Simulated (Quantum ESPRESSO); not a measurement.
# Simulated XPS, UPS and emission spectra of RbBr, part 13 of 16

What would valence photoemission of RbBr look like, and what sets its shape?

Quantum ESPRESSO 7.5; DFT, PBE, plane waves, ultrasoft GBRV pseudopotentials, scalar-relativistic (the session's first sound run).

So far. Step 10 (With PBEsol: self-consistent run): At this level the gap is 4.21 eV on the k-mesh of the self-consistent run, which can miss the band edges. Step 13 (With PBEsol: bands): At this level the gap is 4.21 eV on the path.

The database entry behind the starting cell differs from later determinations by our own check (about 0.5 % short), so it need not match the best structure at ambient conditions.

## 14. Other settings: self-consistent run

The geometry of step 2 again, with the k-mesh changed.

This step: DFT, PBE, plane waves, ultrasoft GBRV pseudopotentials, scalar-relativistic; changed: K_POINTS = [5, 5, 5] (Quantum ESPRESSO 7.5).

Other settings are tried.

The input, scf.in:

```
&control
  calculation = 'scf'
  prefix = 'pes'
  outdir = './tmp'
  pseudo_dir = './pp'
  tprnfor = .true.
  tstress = .true.
/
&system
  ibrav = 0
  nat = 2
  ntyp = 2
  ecutwfc = 40.0
  ecutrho = 200.0
  occupations = 'smearing'
  nbnd = 16
  smearing = 'fd'
  degauss = 0.00147
/
&electrons
  conv_thr = 1.2e-08
  mixing_beta = 0.5
  electron_maxstep = 120
/
ATOMIC_SPECIES
Rb 85.4678 rb_pbe_v1.uspp.F.UPF
Br 79.9040 br_pbe_v1.4.uspp.F.UPF
CELL_PARAMETERS angstrom
 0.000000000 3.427000000 3.427000000
 3.427000000 0.000000000 3.427000000
 3.427000000 3.427000000 0.000000000
ATOMIC_POSITIONS crystal
Rb 0.000000000 0.000000000 0.000000000
Br 0.500000000 0.500000000 0.500000000
K_POINTS automatic
5 5 5 0 0 0
```

Started as:

```bash
> OMP_NUM_THREADS=1 mpirun -n 4 pw.x -nk 4 -in scf.in > scf.out
```

Output:

```text
[banner, memory and clock lines left out]
Program PWSCF v.7.5 starts

          URL

     Message from routine setup:
     using ibrav=0 with symmetry is DISCOURAGED, use correct ibrav instead

     G-vector sticks info

     bravais-lattice index     =            0
     lattice parameter (alat)  =       9.1586  a.u.
     unit-cell volume          =     543.2114 (a.u.)^3
     number of atoms/cell      =            2
     number of atomic types    =            2
     number of electrons       =        16.00
     number of Kohn-Sham states=           16
     kinetic-energy cutoff     =      40.0000  Ry
     charge density cutoff     =     200.0000  Ry
     scf convergence threshold =      1.2E-08
     mixing beta               =       0.5000
     number of iterations used =            8  plain     mixing
     Exchange-correlation=  SLA  PW   PBX  PBC
                           (   1   4   3   4   0   0   0)

     celldm(1)=   9.158576  celldm(2)=   0.000000  celldm(3)=   0.000000
     celldm(4)=   0.000000  celldm(5)=   0.000000  celldm(6)=   0.000000

     crystal axes: (cart. coord. in units of alat)
               a(1) = (   0.000000   0.707107   0.707107 )
               a(2) = (   0.707107   0.000000   0.707107 )
               a(3) = (   0.707107   0.707107   0.000000 )

     reciprocal axes: (cart. coord. in units 2 pi/alat)
               b(1) = ( -0.707107  0.707107  0.707107 )
               b(2) = (  0.707107 -0.707107  0.707107 )
               b(3) = (  0.707107  0.707107 -0.707107 )

     PseudoPot. # 1 for Rb read from file:
     ./pp/rb_pbe_v1.uspp.F.UPF
     Pseudo is Ultrasoft + core correction, Zval =  9.0
     Generated by new atomic code, or converted to UPF format
     Using radial grid of  881 points,  6 beta functions with:
                l(1) =   0
                l(2) =   0
                l(3) =   1
                l(4) =   1
                l(5) =   2
                l(6) =   2
     Q(r) pseudized with  8 coefficients,  rinner =    1.900   1.900   1.900
                                                       1.900   1.900

     PseudoPot. # 2 for Br read from file:
     ./pp/br_pbe_v1.4.uspp.F.UPF
     Pseudo is Ultrasoft + core correction, Zval =  7.0
     Generated by new atomic code, or converted to UPF format
     Using radial grid of  879 points,  6 beta functions with:
                l(1) =   0
                l(2) =   0
                l(3) =   1
                l(4) =   1
                l(5) =   2
                l(6) =   2
     Q(r) pseudized with  8 coefficients,  rinner =    1.100   1.100   1.100
                                                       1.100   1.100

     atomic species   valence    mass     pseudopotential
     Rb                9.00    85.46780     Rb( 1.00)
     Br                7.00    79.90400     Br( 1.00)

     48 Sym. Ops., with inversion, found

   Cartesian axes

     site n.     atom                  positions (alat units)
         1        Rb     tau(   1) = (   0.0000000   0.0000000   0.0000000  )
         2        Br     tau(   2) = (   0.7071068   0.7071068   0.7071068  )

     number of k points=    10  Fermi-Dirac smearing, width (Ry)=  0.0015
                       cart. coord. in units 2pi/alat
        k(    1) = (   0.0000000   0.0000000   0.0000000), wk =   0.0160000
        k(    2) = (   0.1414214   0.1414214  -0.1414214), wk =   0.1280000
        k(    3) = (   0.2828427   0.2828427  -0.2828427), wk =   0.1280000
        k(    4) = (   0.2828427  -0.0000000   0.0000000), wk =   0.0960000
        k(    5) = (   0.4242641   0.1414214  -0.1414214), wk =   0.3840000
        k(    6) = (  -0.1414214  -0.4242641   0.4242641), wk =   0.3840000
        k(    7) = (   0.0000000  -0.2828427   0.2828427), wk =   0.1920000
        k(    8) = (   0.5656854  -0.0000000   0.0000000), wk =   0.0960000
        k(    9) = (   0.0000000  -0.5656854   0.5656854), wk =   0.1920000
        k(   10) = (  -0.1414214  -0.4242641   0.7071068), wk =   0.3840000

     Dense  grid:    25893 G-vectors     FFT dimensions: (  45,  45,  45)

     Smooth grid:    18499 G-vectors     FFT dimensions: (  40,  40,  40)

     Initial potential from superposition of free atoms

     starting charge      15.4945, renormalised to      16.0000

     negative rho (up, down):  7.462E-02 0.000E+00
     Starting wfcs are   14 randomized atomic wfcs +    2 random wfcs

     per-process dynamical memory:    41.7 Mb

     Self-consistent Calculation

     iteration #  1     ecut=    40.00 Ry     beta= 0.50
     Davidson diagonalization with overlap
     ethr =  1.00E-02,  avg # of iterations =  4.2

     Threshold (ethr) on eigenvalues was too large:
     Diagonalizing with lowered threshold

     Davidson diagonalization with overlap
     ethr =  4.41E-04,  avg # of iterations =  1.9

     negative rho (up, down):  7.232E-02 0.000E+00

     total energy              =    -100.25054438 Ry
     estimated scf accuracy    <       0.07102905 Ry

     iteration #  2     ecut=    40.00 Ry     beta= 0.50
     Davidson diagonalization with overlap
     ethr =  4.44E-04,  avg # of iterations =  2.0

     negative rho (up, down):  7.259E-02 0.000E+00

     total energy              =    -100.26217154 Ry
     estimated scf accuracy    <       0.00435432 Ry

     iteration #  3     ecut=    40.00 Ry     beta= 0.50
     Davidson diagonalization with overlap
     ethr =  2.72E-05,  avg # of iterations =  3.5

     negative rho (up, down):  7.290E-02 0.000E+00

     total energy              =    -100.26251133 Ry
     estimated scf accuracy    <       0.00060732 Ry

     iteration #  4     ecut=    40.00 Ry     beta= 0.50
     Davidson diagonalization with overlap
     ethr =  3.80E-06,  avg # of iterations =  5.6

     negative rho (up, down):  7.285E-02 0.000E+00

     total energy              =    -100.26255795 Ry
     estimated scf accuracy    <       0.00004571 Ry

     iteration #  5     ecut=    40.00 Ry     beta= 0.50
     Davidson diagonalization with overlap
     ethr =  2.86E-07,  avg # of iterations =  2.0

     negative rho (up, down):  7.272E-02 0.000E+00

     total energy              =    -100.26256313 Ry
     estimated scf accuracy    <       0.00000042 Ry

     iteration #  6     ecut=    40.00 Ry     beta= 0.50
     Davidson diagonalization with overlap
     ethr =  2.64E-09,  avg # of iterations =  4.0

     negative rho (up, down):  7.268E-02 0.000E+00

     total energy              =    -100.26256354 Ry
     estimated scf accuracy    <       0.00000005 Ry

     iteration #  7     ecut=    40.00 Ry     beta= 0.50
     Davidson diagonalization with overlap
     ethr =  3.02E-10,  avg # of iterations =  2.0

     negative rho (up, down):  7.267E-02 0.000E+00

     End of self-consistent calculation

          k = 0.0000 0.0000 0.0000 (  2277 PWs)   bands (ev):

   -23.1473 -10.9070  -7.2198  -7.2198  -7.2198   1.2734   1.2734   1.2734
     5.6385   8.5593   8.5593   8.5593   9.4485   9.4485  12.2439  17.1107

          k = 0.1414 0.1414-0.1414 (  2319 PWs)   bands (ev):

   -23.1440 -10.9220  -7.2225  -7.2225  -7.2032   0.8679   1.1443   1.1443
     6.5188   8.4104   9.0277   9.0277  10.0239  10.0239  13.5884  14.5073

          k = 0.2828 0.2828-0.2828 (  2334 PWs)   bands (ev):

   -23.1387 -10.9458  -7.2268  -7.2268  -7.1766   0.3620   0.9512   0.9512
     7.8833   8.7995  10.2733  10.2733  11.2694  11.2694  12.4089  13.0456

          k = 0.2828-0.0000 0.0000 (  2297 PWs)   bands (ev):

   -23.1430 -10.9141  -7.2444  -7.2444  -7.1992   0.7614   1.2009   1.2009
     6.6200   7.7735   9.5328   9.5328   9.7471  10.5342  13.9407  14.1997

          k = 0.4243 0.1414-0.1414 (  2319 PWs)   bands (ev):

   -23.1385 -10.9140  -7.2603  -7.2550  -7.2294   0.5713   0.9989   1.0673
     7.6466   7.9554  10.4312  10.5075  10.7403  10.8683  12.3528  13.1374

          k =-0.1414-0.4243 0.4243 (  2318 PWs)   bands (ev):

   -23.1367 -10.9217  -7.2957  -7.2396  -7.2040   0.4724   0.9308   0.9370
     8.2064   8.8175  10.0724  10.6058  10.6426  12.1953  12.3867  12.4084

          k = 0.0000-0.2828 0.2828 (  2331 PWs)   bands (ev):

   -23.1401 -10.9268  -7.2737  -7.2195  -7.1856   0.5663   0.9809   1.1016
     7.4636   8.2768   9.4380  10.2031  10.2781  11.2189  12.5952  14.2338

          k = 0.5657-0.0000 0.0000 (  2313 PWs)   bands (ev):

   -23.1363 -10.8690  -7.3529  -7.2848  -7.2848   0.7280   1.1240   1.1240
     6.9944   8.0711  10.3560  10.6517  11.3084  11.7139  11.7139  13.4220

          k = 0.0000-0.5657 0.5657 (  2324 PWs)   bands (ev):

   -23.1352 -10.8736  -7.3812  -7.2755  -7.2634   0.8411   0.8803   1.0416
     7.3804   9.0735   9.6989  10.3204  10.9832  11.5783  12.8019  13.4714

          k =-0.1414-0.4243 0.7071 (  2312 PWs)   bands (ev):

   -23.1358 -10.8920  -7.3219  -7.3216  -7.2078   0.6797   0.9246   0.9907
     7.9511   8.6089   9.6082  10.4367  11.4776  11.5614  12.4740  13.0940

     the Fermi energy is     2.0640 ev

!    total energy              =    -100.26256355 Ry
     estimated scf accuracy    <          1.1E-09 Ry
     smearing contrib. (-TS)   =       0.00000000 Ry
     internal energy E=F+TS    =    -100.26256355 Ry

     The total energy is F=E-TS. E is the sum of the following terms:
     one-electron contribution =     -19.05822498 Ry
     hartree contribution      =      14.74008345 Ry
     xc contribution           =     -39.32551682 Ry
     ewald contribution        =     -56.61890520 Ry

     convergence has been achieved in   7 iterations

     negative rho (up, down):  7.267E-02 0.000E+00

     Forces acting on atoms (cartesian axes, Ry/au):

     atom    1 type  1   force =    -0.00000000   -0.00000000    0.00000000
     atom    2 type  2   force =     0.00000000    0.00000000   -0.00000000

     Total force =     0.000000     Total SCF correction =     0.000000

     Computing stress (Cartesian axis) and pressure

     negative rho (up, down):  7.267E-02 0.000E+00
          total   stress  (Ry/bohr**3)                   (kbar)     P=        9.77
   0.00006641   0.00000000  -0.00000000            9.77        0.00       -0.00
   0.00000000   0.00006641  -0.00000000            0.00        9.77       -0.00
  -0.00000000  -0.00000000   0.00006641           -0.00       -0.00        9.77

     XML data file, charge density, pseudopotentials, collected wavefunctions

                                        0.00s GPU  (     110 calls)
```

Elapsed: 2.7 s, on 4 MPI ranks of AMD EPYC 9B45 (Zen 5), shared host.

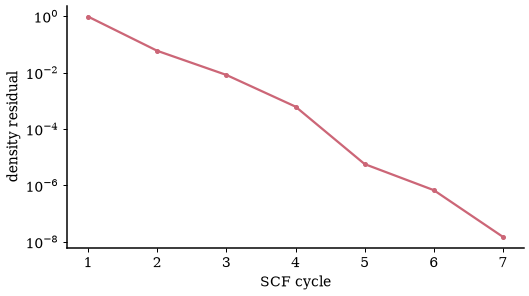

Residual by cycle in this run.

The run finished with changed settings (K_POINTS = [5, 5, 5]); it serves as a test.

(Part 13 of 16 ends here.)

[Logs are printed without paths, hosts, clocks, repeated set-up lines and the standing remarks that a program may print on its own settings, such as how far it seeks lower states.]

[Hosts, paths, dates, database ids (printed as entryN), source tags and the programs' standing remarks are cut or masked in the printed files.]

[Maps of the electrostatic potential energy from the unnamed code leave out the sawtooth potential of an applied field or a dipole correction, so their vacuum need not be flat; work functions include it.]

[Peak lists hold at most the 14 tallest peaks of each spectrum; further lines can be left out.]
